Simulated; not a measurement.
# PH+ (doublet): PBE, BLYP, r2SCAN, B97M-V, PBE0, B3LYP, wB97M-V, B2PLYP over vertical gaps between states, def2-QZVPP

How well do these functionals follow the top wave-function level for PH+ (doublet) over vertical gaps between states?

Method: def2-QZVPP, all electrons in the functionals, frozen cores in the correlation of double hybrids and RPA; program: unnamed code, Gaussian basis.

The runs, in order: PBE, BLYP, r2SCAN, B97M-V, PBE0, B3LYP, wB97M-V, B2PLYP, at charge 1, doublet; charge 1, quartet.

### Step 1. The system

The geometry is a PBE0/def2-TZVP stationary point (not a proven minimum).

2 atoms, charge 1, spin multiplicity 2.

Atoms are counted from 1 here; the program's logs count them from 0.

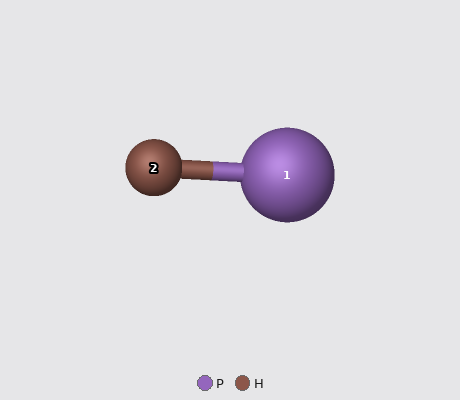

The geometry (phosphorus purple, hydrogen brown); atoms are numbered from 1 in the order of the file.

No dispersion term is added; B97M-V, wB97M-V hold VV10 nonlocal correlation. B3LYP takes the VWN-RPA correlation.

The geometry shown and the zero of energy belong to the point charge 1, doublet. The yardstick, UCCSD(T), and other wave-function levels (R restricted, U unrestricted, valence and pair active spaces) come from earlier runs.

### Step 2. PBE, charge 1, doublet

in.yaml reads:

```yaml
crystal:
  periodic: [false, false, false]
  atoms:
    - {symbol: P, position_ang: [0.000000, 0.000000, 0.000000]}
    - {symbol: H, position_ang: [0.000000, 0.000000, 1.434200]}
basis:
  gaussian: {orbitals: "def2-QZVPP.json"}
total_charge: 1
magnetization: {spin_polarized: true, initial_magnetization: 1}
hamiltonian: {xc: {name: PBE}}
output: {orbitals: {seedname: orbitals}}
```

On the command line:

```
$ dft run in.yaml --threads 2 --pin off --events-out ev --progress --plain --max-ram 23808MiB --backend cuda --devices 0, --max-vram 18GiB
```

The log of the run:

```text
Functional definition: PBE
  name "PBE"
  cite "Perdew, Burke & Ernzerhof, Phys. Rev. Lett. 77, 3865 (1996) doi:10.1103/PhysRevLett.77.3865"
  parent pbe
  parameter kappa = 0.804
  parameter beta = 0.06672455060314922
  exchange = pbe_x(kappa = kappa, mu = beta*pi^2/3)
  correlation = pbe_c(beta = beta)
408 factors; their error is unknown
mean field evaluation 1: about -9288.0620 eV, gradient 1.2e1 eV
mean field evaluation 2: about -9288.6040 eV, gradient 7.3e0 eV
mean field evaluation 4: about -9288.8285 eV, gradient 5.0e-1 eV
mean field evaluation 8: about -9288.8276 eV, gradient 1.7e-3 eV
mean field evaluation 16: about -9288.8275 eV, gradient 1.1e-1 eV
mean field -9288.82762151 eV, -341.3581188970 hartree, gradient 1.5e-5 eV, S^2 0.754670; 4 other end points of the search recorded, 0 dependent functions left out
reference -9288.82765411 eV, -341.3581200950 hartree; 8, 7 occupied and 92, 93 virtual orbitals, 408 factors
Total energy: -9288.82765411 eV, -341.3581200950 hartree
```

Wall time 1.6 s (1 × H100 (card shared with other runs) with 2 threads of AMD EPYC 7R13, shared host); peak host memory 0.77 GiB.

From the report: ⟨S²⟩ of the determinant 0.755 (pure doublet: 0.75).

### Step 3. PBE, charge 1, quartet

Changes to in.yaml since step 2:

```diff
@@ -8,3 +8,3 @@
 total_charge: 1
-magnetization: {spin_polarized: true, initial_magnetization: 1}
+magnetization: {spin_polarized: true, initial_magnetization: 3}
 hamiltonian: {xc: {name: PBE}}
```

Launched as before.

The log of the run:

```text
Functional definition: PBE
  name "PBE"
  cite "Perdew, Burke & Ernzerhof, Phys. Rev. Lett. 77, 3865 (1996) doi:10.1103/PhysRevLett.77.3865"
  parent pbe
  parameter kappa = 0.804
  parameter beta = 0.06672455060314922
  exchange = pbe_x(kappa = kappa, mu = beta*pi^2/3)
  correlation = pbe_c(beta = beta)
408 factors; their error is unknown
mean field evaluation 1: about -9286.3687 eV, gradient 1.4e1 eV
mean field evaluation 2: about -9286.7843 eV, gradient 1.1e1 eV
mean field evaluation 4: about -9287.2376 eV, gradient 7.3e-1 eV
mean field evaluation 8: about -9287.2391 eV, gradient 4.9e-2 eV
mean field -9287.23911481 eV, -341.2997423523 hartree, gradient 1.7e-5 eV, S^2 3.750856; 0 other end points of the search recorded, 0 dependent functions left out
reference -9287.23915215 eV, -341.2997437246 hartree; 9, 6 occupied and 91, 94 virtual orbitals, 408 factors
Total energy: -9287.23915215 eV, -341.2997437246 hartree
```

Wall time 1 s (1 × H100 (card shared with other runs) with 2 threads of AMD EPYC 7R13, shared host); peak host memory 0.76 GiB.

From the report: ⟨S²⟩ of the determinant 3.751 (pure quartet: 3.75).

From charge 1, doublet: +36.6 kcal/mol.

### Step 4. BLYP, charge 1, doublet

Changes to in.yaml since step 3:

```diff
@@ -8,4 +8,3 @@
 total_charge: 1
-magnetization: {spin_polarized: true, initial_magnetization: 3}
-hamiltonian: {xc: {name: PBE}}
-output: {orbitals: {seedname: orbitals}}
+magnetization: {spin_polarized: true, initial_magnetization: 1}
+hamiltonian: {xc: {name: BLYP}}
```

The command is unchanged.

The log of the run:

```text
Functional definition: BLYP
  name "BLYP"
  cite "Becke, Phys. Rev. A 38, 3098 (1988) doi:10.1103/PhysRevA.38.3098"
  cite "Lee, Yang & Parr, Phys. Rev. B 37, 785 (1988) doi:10.1103/PhysRevB.37.785"
  parameter beta = 0.0042
  parameter a = 0.04918
  parameter b = 0.132
  parameter c = 0.2533
  parameter d = 0.349
  exchange = b88_x(beta = beta)
  correlation = lyp_c(a = a, b = b, c = c, d = d)
408 factors; their error is unknown
mean field evaluation 1: about -9292.6624 eV, gradient 1.3e1 eV
mean field evaluation 2: about -9293.2638 eV, gradient 8.2e0 eV
mean field evaluation 4: about -9293.5355 eV, gradient 4.8e-1 eV
mean field evaluation 8: about -9293.5342 eV, gradient 1.4e-3 eV
mean field evaluation 16: about -9293.5341 eV, gradient 9.8e-2 eV
mean field -9293.53421030 eV, -341.5310828446 hartree, gradient 3.8e-5 eV, S^2 0.753676; 4 other end points of the search recorded, 0 dependent functions left out
reference -9293.53444129 eV, -341.5310913337 hartree; 8, 7 occupied and 92, 93 virtual orbitals, 408 factors
Total energy: -9293.53444129 eV, -341.5310913337 hartree
```

Wall time 1.5 s (1 × H100 (card shared with other runs) with 2 threads of AMD EPYC 7R13, shared host); peak host memory 0.76 GiB.

From the report: ⟨S²⟩ of the determinant 0.754 (pure doublet: 0.75).

### Step 5. BLYP, charge 1, quartet

Changes to in.yaml since step 4:

```diff
@@ -8,3 +8,3 @@
 total_charge: 1
-magnetization: {spin_polarized: true, initial_magnetization: 1}
+magnetization: {spin_polarized: true, initial_magnetization: 3}
 hamiltonian: {xc: {name: BLYP}}
```

Launched as before.

The log of the run:

```text
Functional definition: BLYP
  name "BLYP"
  cite "Becke, Phys. Rev. A 38, 3098 (1988) doi:10.1103/PhysRevA.38.3098"
  cite "Lee, Yang & Parr, Phys. Rev. B 37, 785 (1988) doi:10.1103/PhysRevB.37.785"
  parameter beta = 0.0042
  parameter a = 0.04918
  parameter b = 0.132
  parameter c = 0.2533
  parameter d = 0.349
  exchange = b88_x(beta = beta)
  correlation = lyp_c(a = a, b = b, c = c, d = d)
408 factors; their error is unknown
mean field evaluation 1: about -9290.6900 eV, gradient 1.4e1 eV
mean field evaluation 2: about -9291.1289 eV, gradient 1.2e1 eV
mean field evaluation 4: about -9291.6577 eV, gradient 8.2e-1 eV
mean field evaluation 8: about -9291.6593 eV, gradient 1.8e-3 eV
mean field -9291.65934672 eV, -341.4621828789 hartree, gradient 3.5e-5 eV, S^2 3.751007; 0 other end points of the search recorded, 0 dependent functions left out
reference -9291.65958148 eV, -341.4621915062 hartree; 9, 6 occupied and 91, 94 virtual orbitals, 408 factors
Total energy: -9291.65958148 eV, -341.4621915062 hartree
```

Run time: 0.91 s. Hardware: 1 × H100 (card shared with other runs) with 2 threads of AMD EPYC 7R13, shared host; peak host memory 0.77 GiB.

From the report: ⟨S²⟩ of the determinant 3.751 (pure quartet: 3.75).

From charge 1, doublet: +43.2 kcal/mol.

### Step 6. r2SCAN, charge 1, doublet

Changes to in.yaml since step 5:

```diff
@@ -8,3 +8,3 @@
 total_charge: 1
-magnetization: {spin_polarized: true, initial_magnetization: 3}
-hamiltonian: {xc: {name: BLYP}}
+magnetization: {spin_polarized: true, initial_magnetization: 1}
+hamiltonian: {xc: {name: r2SCAN}}
```

The command is unchanged.

The log of the run:

```text
Functional definition: r2SCAN
  name "r2SCAN"
  cite "Furness, Kaplan, Ning, Perdew & Sun, J. Phys. Chem. Lett. 11, 8208 (2020) doi:10.1021/acs.jpclett.0c02405"
  cite "Furness, Kaplan, Ning, Perdew & Sun, J. Phys. Chem. Lett. 11, 9248 (2020) doi:10.1021/acs.jpclett.0c03077"
  parent r2scan
  parameter k0 = 0.174
  parameter k1 = 0.065
  parameter a1 = 4.9479
  exchange = r2scan_x(k0 = k0, k1 = k1, a1 = a1)
  correlation = r2scan_c
408 factors; their error is unknown
mean field evaluation 1: about -9291.7628 eV, gradient 1.0e1 eV
mean field evaluation 2: about -9292.2065 eV, gradient 5.6e0 eV
mean field evaluation 4: about -9292.3181 eV, gradient 4.0e-1 eV
mean field evaluation 8: about -9292.3175 eV, gradient 2.9e-3 eV
mean field evaluation 16: about -9292.3175 eV, gradient 2.1e-5 eV
mean field evaluation 32: about -9291.4758 eV, gradient 5.2e0 eV
mean field -9292.31745311 eV, -341.4863678429 hartree, gradient 9.8e-6 eV, S^2 0.759478; 3 other end points of the search recorded, 0 dependent functions left out
reference -9292.31746499 eV, -341.4863682793 hartree; 8, 7 occupied and 92, 93 virtual orbitals, 408 factors
Total energy: -9292.31746499 eV, -341.4863682793 hartree
```

Run time: 2.1 s. Hardware: 1 × H100 (card shared with other runs) with 2 threads of AMD EPYC 7R13, shared host; peak host memory 0.78 GiB.

From the report: ⟨S²⟩ of the determinant 0.759 (pure doublet: 0.75).

### Step 7. r2SCAN, charge 1, quartet

Changes to in.yaml since step 6:

```diff
@@ -8,3 +8,3 @@
 total_charge: 1
-magnetization: {spin_polarized: true, initial_magnetization: 1}
+magnetization: {spin_polarized: true, initial_magnetization: 3}
 hamiltonian: {xc: {name: r2SCAN}}
```

The command is unchanged.

The log of the run:

```text
Functional definition: r2SCAN
  name "r2SCAN"
  cite "Furness, Kaplan, Ning, Perdew & Sun, J. Phys. Chem. Lett. 11, 8208 (2020) doi:10.1021/acs.jpclett.0c02405"
  cite "Furness, Kaplan, Ning, Perdew & Sun, J. Phys. Chem. Lett. 11, 9248 (2020) doi:10.1021/acs.jpclett.0c03077"
  parent r2scan
  parameter k0 = 0.174
  parameter k1 = 0.065
  parameter a1 = 4.9479
  exchange = r2scan_x(k0 = k0, k1 = k1, a1 = a1)
  correlation = r2scan_c
408 factors; their error is unknown
mean field evaluation 1: about -9290.2955 eV, gradient 1.2e1 eV
mean field evaluation 2: about -9290.7417 eV, gradient 8.5e0 eV
mean field evaluation 4: about -9290.9773 eV, gradient 6.0e-1 eV
mean field evaluation 8: about -9290.9793 eV, gradient 1.9e-2 eV
mean field -9290.97932330 eV, -341.4371924793 hartree, gradient 3.9e-5 eV, S^2 3.751515; 0 other end points of the search recorded, 0 dependent functions left out
reference -9290.97933640 eV, -341.4371929608 hartree; 9, 6 occupied and 91, 94 virtual orbitals, 408 factors
Total energy: -9290.97933640 eV, -341.4371929608 hartree
```

Wall time 0.97 s (1 × H100 (card shared with other runs) with 2 threads of AMD EPYC 7R13, shared host); peak host memory 0.78 GiB.

From the report: ⟨S²⟩ of the determinant 3.752 (pure quartet: 3.75).

From charge 1, doublet: +30.9 kcal/mol.

### Step 8. B97M-V, charge 1, doublet

Changes to in.yaml since step 7:

```diff
@@ -8,3 +8,3 @@
 total_charge: 1
-magnetization: {spin_polarized: true, initial_magnetization: 3}
-hamiltonian: {xc: {name: r2SCAN}}
+magnetization: {spin_polarized: true, initial_magnetization: 1}
+hamiltonian: {xc: {name: B97M-V}}
```

The command is unchanged.

The log of the run (excerpt; [...] marks lines left out):

```text
Functional definition: B97M-V
  name "B97M-V"
  cite "Mardirossian & Head-Gordon, J. Chem. Phys. 142, 074111 (2015) doi:10.1063/1.4907719"
  cite "Becke, J. Chem. Phys. 107, 8554 (1997) doi:10.1063/1.475007"
  cite "Vydrov & Van Voorhis, J. Chem. Phys. 133, 244103 (2010) doi:10.1063/1.3521275"
  # Of w^i u^j: cxij and so on, Table III.
[...]
  gx(w, u) = cx00 + cx01*u + cx02*u^2 + (cx10 + cx11*u)*w
  gss(w, u) = css00 + css02*u^2 + css10*w + (css32*w^3 + css42*w^4)*u^2
  gos(w, u) = cos00 + cos01*u + cos03*u^3 + cos10*w + cos32*w^3*u^2
[...]
      + integral(e_c_pw_mod_opposite_spin*gos(b97_w_opposite, b97_u_opposite)) + vv10(b, c)
408 factors; their error is unknown
[...]
mean field -9290.70675942 eV, -341.4271759413 hartree, gradient 1.4e-5 eV, S^2 0.754776; 4 other end points of the search recorded, 0 dependent functions left out
reference -9290.70680675 eV, -341.4271776809 hartree; 8, 7 occupied and 92, 93 virtual orbitals, 408 factors
Total energy: -9290.70680675 eV, -341.4271776809 hartree
```

It took 2.4 s on 1 × H100 (card shared with other runs) with 2 threads of AMD EPYC 7R13, shared host; peak host memory 0.8 GiB.

From the report: ⟨S²⟩ of the determinant 0.755 (pure doublet: 0.75).

### Step 9. B97M-V, charge 1, quartet

Changes to in.yaml since step 8:

```diff
@@ -8,3 +8,3 @@
 total_charge: 1
-magnetization: {spin_polarized: true, initial_magnetization: 1}
+magnetization: {spin_polarized: true, initial_magnetization: 3}
 hamiltonian: {xc: {name: B97M-V}}
```

Same command.

The log of the run (excerpt; [...] marks lines left out):

```text
Functional definition: B97M-V
  name "B97M-V"
  cite "Mardirossian & Head-Gordon, J. Chem. Phys. 142, 074111 (2015) doi:10.1063/1.4907719"
  cite "Becke, J. Chem. Phys. 107, 8554 (1997) doi:10.1063/1.475007"
  cite "Vydrov & Van Voorhis, J. Chem. Phys. 133, 244103 (2010) doi:10.1063/1.3521275"
  # Of w^i u^j: cxij and so on, Table III.
[...]
  gx(w, u) = cx00 + cx01*u + cx02*u^2 + (cx10 + cx11*u)*w
  gss(w, u) = css00 + css02*u^2 + css10*w + (css32*w^3 + css42*w^4)*u^2
  gos(w, u) = cos00 + cos01*u + cos03*u^3 + cos10*w + cos32*w^3*u^2
[...]
      + integral(e_c_pw_mod_opposite_spin*gos(b97_w_opposite, b97_u_opposite)) + vv10(b, c)
408 factors; their error is unknown
[...]
mean field -9289.03151674 eV, -341.3656119085 hartree, gradient 4.3e-5 eV, S^2 3.751642; 0 other end points of the search recorded, 0 dependent functions left out
reference -9289.03156823 eV, -341.3656138006 hartree; 9, 6 occupied and 91, 94 virtual orbitals, 408 factors
Total energy: -9289.03156823 eV, -341.3656138006 hartree
```

Run time: 1.2 s. Hardware: 1 × H100 (card shared with other runs) with 2 threads of AMD EPYC 7R13, shared host; peak host memory 0.8 GiB.

From the report: ⟨S²⟩ of the determinant 3.752 (pure quartet: 3.75).

From charge 1, doublet: +38.6 kcal/mol.

### Step 10. PBE0, charge 1, doublet

Changes to in.yaml since step 9:

```diff
@@ -8,3 +8,4 @@
 total_charge: 1
-magnetization: {spin_polarized: true, initial_magnetization: 3}
-hamiltonian: {xc: {name: B97M-V}}
+magnetization: {spin_polarized: true, initial_magnetization: 1}
+hamiltonian: {xc: {name: PBE0}}
+output: {orbitals: {seedname: orbitals}}
```

Launched as before.

The log of the run:

```text
Functional definition: PBE0
  name "PBE0"
  cite "Adamo & Barone, J. Chem. Phys. 110, 6158 (1999) doi:10.1063/1.478522"
  cite "Perdew, Burke & Ernzerhof, Phys. Rev. Lett. 77, 3865 (1996) doi:10.1103/PhysRevLett.77.3865"
  parent pbe
  parameter a = 0.25
  parameter kappa = 0.804
  parameter beta = 0.06672455060314922
  exchange = (1 - a)*pbe_x(kappa = kappa, mu = beta*pi^2/3) + a*exact_x
  correlation = pbe_c(beta = beta)
440 factors; their error is unknown
mean field evaluation 1: about -9289.1991 eV, gradient 9.0e0 eV
mean field evaluation 2: about -9289.5547 eV, gradient 4.1e0 eV
mean field evaluation 4: about -9289.6041 eV, gradient 1.6e-1 eV
mean field evaluation 8: about -9289.6201 eV, gradient 3.4e-3 eV
mean field evaluation 16: about -9288.5936 eV, gradient 5.1e0 eV
mean field -9289.62005543 eV, -341.3872403063 hartree, gradient 3.6e-5 eV, S^2 0.756400; 1 other end points of the search recorded, 0 dependent functions left out
reference -9289.62007983 eV, -341.3872412032 hartree; 8, 7 occupied and 92, 93 virtual orbitals, 440 factors
Total energy: -9289.62007983 eV, -341.3872412032 hartree
```

Run time: 1.5 s. Hardware: 1 × H100 (card shared with other runs) with 2 threads of AMD EPYC 7R13, shared host; peak host memory 0.78 GiB.

From the report: ⟨S²⟩ of the determinant 0.756 (pure doublet: 0.75).

### Step 11. PBE0, charge 1, quartet

Changes to in.yaml since step 10:

```diff
@@ -8,3 +8,3 @@
 total_charge: 1
-magnetization: {spin_polarized: true, initial_magnetization: 1}
+magnetization: {spin_polarized: true, initial_magnetization: 3}
 hamiltonian: {xc: {name: PBE0}}
```

Launched as before.

The log of the run:

```text
Functional definition: PBE0
  name "PBE0"
  cite "Adamo & Barone, J. Chem. Phys. 110, 6158 (1999) doi:10.1063/1.478522"
  cite "Perdew, Burke & Ernzerhof, Phys. Rev. Lett. 77, 3865 (1996) doi:10.1103/PhysRevLett.77.3865"
  parent pbe
  parameter a = 0.25
  parameter kappa = 0.804
  parameter beta = 0.06672455060314922
  exchange = (1 - a)*pbe_x(kappa = kappa, mu = beta*pi^2/3) + a*exact_x
  correlation = pbe_c(beta = beta)
440 factors; their error is unknown
mean field evaluation 1: about -9287.5684 eV, gradient 1.1e1 eV
mean field evaluation 2: about -9287.9550 eV, gradient 6.3e0 eV
mean field evaluation 4: about -9288.0585 eV, gradient 3.5e-1 eV
mean field evaluation 8: about -9288.0760 eV, gradient 7.0e-3 eV
mean field -9288.07597549 eV, -341.3304964151 hartree, gradient 1.4e-5 eV, S^2 3.751308; 0 other end points of the search recorded, 0 dependent functions left out
reference -9288.07600314 eV, -341.3304974314 hartree; 9, 6 occupied and 91, 94 virtual orbitals, 440 factors
Total energy: -9288.07600314 eV, -341.3304974314 hartree
```

Wall time 1.1 s (1 × H100 (card shared with other runs) with 2 threads of AMD EPYC 7R13, shared host); peak host memory 0.78 GiB.

From the report: ⟨S²⟩ of the determinant 3.751 (pure quartet: 3.75).

From charge 1, doublet: +35.6 kcal/mol.

### Step 12. B3LYP, charge 1, doublet

Changes to in.yaml since step 11:

```diff
@@ -8,4 +8,3 @@
 total_charge: 1
-magnetization: {spin_polarized: true, initial_magnetization: 3}
-hamiltonian: {xc: {name: PBE0}}
-output: {orbitals: {seedname: orbitals}}
+magnetization: {spin_polarized: true, initial_magnetization: 1}
+hamiltonian: {xc: {name: B3LYP}}
```

Same command.

The log of the run (excerpt; [...] marks lines left out):

```text
Functional definition: B3LYP
  name "B3LYP"
  cite "Stephens, Devlin, Chabalowski & Frisch, J. Phys. Chem. 98, 11623 (1994) doi:10.1021/j100096a001"
  cite "Becke, Phys. Rev. A 38, 3098 (1988) doi:10.1103/PhysRevA.38.3098"
  cite "Lee, Yang & Parr, Phys. Rev. B 37, 785 (1988) doi:10.1103/PhysRevB.37.785"
  cite "Vosko, Wilk & Nusair, Can. J. Phys. 58, 1200 (1980) doi:10.1139/p80-159"
[...]
433 factors; their error is unknown
[...]
mean field -9293.89162024 eV, -341.5442174178 hartree, gradient 2.7e-5 eV, S^2 0.754642; 1 other end points of the search recorded, 0 dependent functions left out
reference -9293.89179213 eV, -341.5442237345 hartree; 8, 7 occupied and 92, 93 virtual orbitals, 433 factors
Total energy: -9293.89179213 eV, -341.5442237345 hartree
```

Run time: 1.3 s. Hardware: 1 × H100 (card shared with other runs) with 2 threads of AMD EPYC 7R13, shared host; peak host memory 0.78 GiB.

From the report: ⟨S²⟩ of the determinant 0.755 (pure doublet: 0.75).

### Step 13. B3LYP, charge 1, quartet

Changes to in.yaml since step 12:

```diff
@@ -8,3 +8,3 @@
 total_charge: 1
-magnetization: {spin_polarized: true, initial_magnetization: 1}
+magnetization: {spin_polarized: true, initial_magnetization: 3}
 hamiltonian: {xc: {name: B3LYP}}
```

Launched as before.

The log of the run:

```text
Functional definition: B3LYP
  name "B3LYP"
  cite "Stephens, Devlin, Chabalowski & Frisch, J. Phys. Chem. 98, 11623 (1994) doi:10.1021/j100096a001"
  cite "Becke, Phys. Rev. A 38, 3098 (1988) doi:10.1103/PhysRevA.38.3098"
  cite "Lee, Yang & Parr, Phys. Rev. B 37, 785 (1988) doi:10.1103/PhysRevB.37.785"
  cite "Vosko, Wilk & Nusair, Can. J. Phys. 58, 1200 (1980) doi:10.1139/p80-159"
  parameter a0 = 0.2
  parameter ax = 0.72
  parameter ac = 0.81
  exchange = (1 - a0 - ax)*slater_x + ax*b88_x + a0*exact_x
  correlation = (1 - ac)*vwn_rpa_c + ac*lyp_c
433 factors; their error is unknown
mean field evaluation 1: about -9291.4363 eV, gradient 1.2e1 eV
mean field evaluation 2: about -9291.8826 eV, gradient 7.7e0 eV
mean field evaluation 4: about -9292.0407 eV, gradient 4.3e-1 eV
mean field evaluation 8: about -9292.0542 eV, gradient 7.6e-2 eV
mean field -9292.05425080 eV, -341.4766953362 hartree, gradient 1.4e-5 eV, S^2 3.751337; 0 other end points of the search recorded, 0 dependent functions left out
reference -9292.05442501 eV, -341.4767017384 hartree; 9, 6 occupied and 91, 94 virtual orbitals, 433 factors
Total energy: -9292.05442501 eV, -341.4767017384 hartree
```

Wall time 1.2 s (1 × H100 (card shared with other runs) with 2 threads of AMD EPYC 7R13, shared host); peak host memory 0.78 GiB.

From the report: ⟨S²⟩ of the determinant 3.751 (pure quartet: 3.75).

From charge 1, doublet: +42.4 kcal/mol.

### Step 14. wB97M-V, charge 1, doublet

Changes to in.yaml since step 13:

```diff
@@ -8,3 +8,4 @@
 total_charge: 1
-magnetization: {spin_polarized: true, initial_magnetization: 3}
-hamiltonian: {xc: {name: B3LYP}}
+magnetization: {spin_polarized: true, initial_magnetization: 1}
+hamiltonian: {xc: {name: wB97M-V}}
+output: {orbitals: {seedname: orbitals}}
```

Launched as before.

The log of the run (excerpt; [...] marks lines left out):

```text
Functional definition: wB97M-V
  name "wB97M-V"
  cite "Mardirossian & Head-Gordon, J. Chem. Phys. 144, 214110 (2016) doi:10.1063/1.4952647"
  cite "Becke, J. Chem. Phys. 107, 8554 (1997) doi:10.1063/1.475007"
  cite "Vydrov & Van Voorhis, J. Chem. Phys. 133, 244103 (2010) doi:10.1063/1.3521275"
  # Of w^i u^j: cxij and so on, Table III.
[...]
  gx(w, u) = 1 - cx + cx01*u + cx10*w
  gss(w, u) = css00 + css04*u^4 + css10*w + css20*w^2 + css43*w^4*u^3
  gos(w, u) = cos00 + cos10*w + (cos20 + cos21*u)*w^2 + (cos60 + cos61*u)*w^6
[...]
      + integral(e_c_pw_mod_opposite_spin*gos(b97_w_opposite, b97_u_opposite)) + vv10(b, c)
408 factors; their error is unknown
89 factors; integrals over basis functions are off by at most 1.9e-4 eV
[...]
mean field -9292.66430002 eV, -341.4991142318 hartree, gradient 2.1e-5 eV, S^2 0.752300; 0 other end points of the search recorded, 0 dependent functions left out
reference -9292.66433527 eV, -341.4991155272 hartree; 8, 7 occupied and 92, 93 virtual orbitals, 408 factors
Total energy: -9292.66433527 eV, -341.4991155272 hartree
```

It took 1.6 s on 1 × H100 (card shared with other runs) with 2 threads of AMD EPYC 7R13, shared host; peak host memory 0.81 GiB.

From the report: ⟨S²⟩ of the determinant 0.752 (pure doublet: 0.75).

(Part 1 of 2 ends here.)
